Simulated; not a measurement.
# Cr on the Si site in SiO₂: how the atoms around it move

Cr on the Si site in SiO₂, a crystal with space group P3₁21: charge state −2, in a supercell of 72 atoms whose total spin moment was set to 4 μB. The atoms were relaxed with r²SCAN.

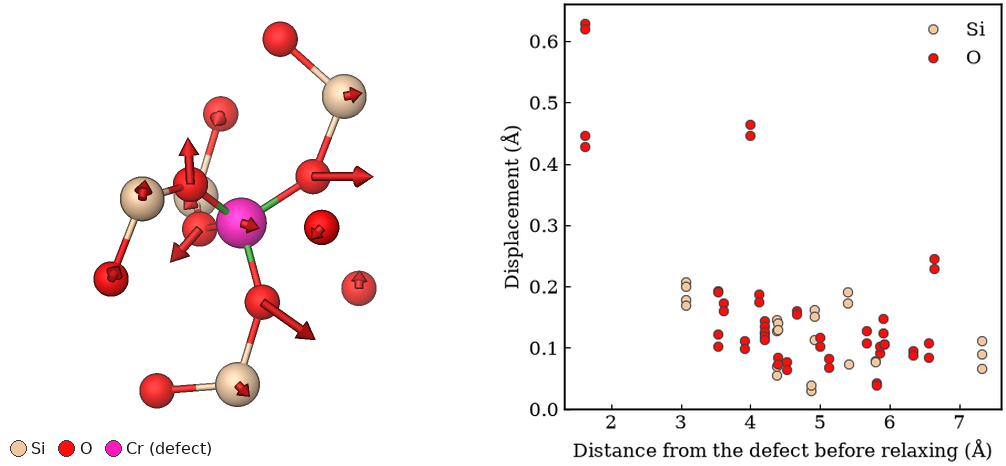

Left: the surroundings of the defect before relaxing, with arrows 2 times as long as the displacements. Right: how far each other atom moves.

The nearest neighbours of the Cr atom are four O. Their distance from it grows from 1.61 to 1.98 Å on average. Cr itself leaves the site's centre by 0.19 Å. The largest displacement of another atom is 0.63 Å; beyond 4.9 Å, half the shortest distance between a defect and its periodic image, no atom moves by more than 0.25 Å.

Measured cost: 8.9 min on 4 threads of Arm Neoverse V2, shared host (relaxation of atoms, r2SCAN, spin-polarised, CrSi23O48, 72 atoms, charge -2, k-mesh 1×1×1, cutoff 500 eV).
